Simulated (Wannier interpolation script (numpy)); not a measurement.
# The intrinsic spin Hall effect of Pt

Pt, cubic, space group Im3̄m (No. 229); a = 3.168 Å. PBE with spin–orbit coupling in Quantum ESPRESSO, Wannier interpolation from 5 × 5 × 5 to 140 × 140 × 140 k-points, with Fermi occupations at 100 K. σ^z_xy is the flow along x of spin along z, driven by a field along y. Values are in (ħ/e) S/cm and double in the other common unit, ħ/2e. In this cubic crystal one number holds for every such set of perpendicular axes, up to the sign.

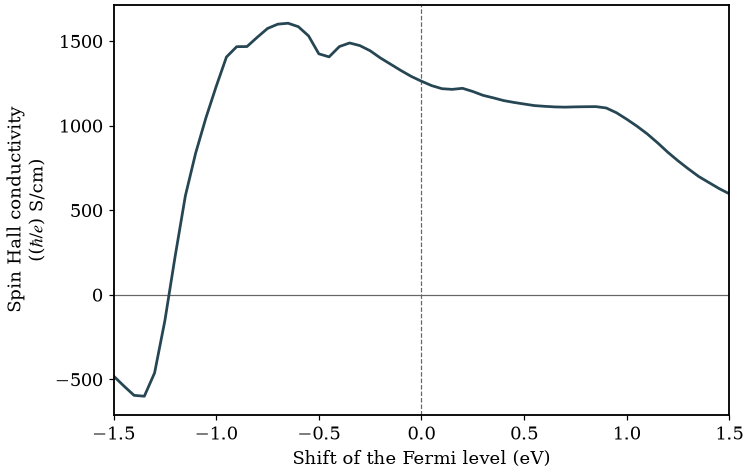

The spin Hall conductivity of the neutral crystal, at zero shift, is 1260 (ħ/e) S/cm. Moving the Fermi level by 0.1 eV either way leaves it at 1220 to 1330 (ħ/e) S/cm. The curve crosses zero at about −1.25 eV. The curve lies farthest from zero at −0.65 eV, with 1600 (ħ/e) S/cm. Other potentials or Wannier functions can move such values by a tenth or more. Small kinks in the curve can come from the finite mesh. Across the transition series the intrinsic value tends to be negative up to about half filling of the d shell and positive beyond. Pt, with 10 valence electrons, follows that rule. The bands are held fixed while the Fermi level moves. This is the intrinsic part alone; skew scattering and side jump are left out. Pt normally takes another structure (Fm3̄m).

The underlying crystal structure is not the ambient form of Pt, or its cell was measured under non-ambient conditions.

Values given without a source come from calculations.

Measured cost of this study's runs, whether or not they are used above (PBE, spin-orbit, Pt, 1 atom, cutoff 857.2 eV), on shared hosts:

| program | run | k-mesh | hardware | wall time |
| --- | --- | --- | --- | --- |
| Quantum ESPRESSO's pw.x | SCF | 8×8×8 | 4 MPI ranks of Arm Neoverse V1 | 9.9 s |
| Quantum ESPRESSO's pw.x | states at fixed density | 5×5×5 | 4 MPI ranks of Arm Neoverse V1 | 43 s |
| Wannier interpolation script | sums over meshes up to 140×140×140 | 5×5×5 | 4 threads of Arm Neoverse V1 | 31 s |

Each time is that of one step. Some steps read the files of earlier runs, which need not all be listed here.
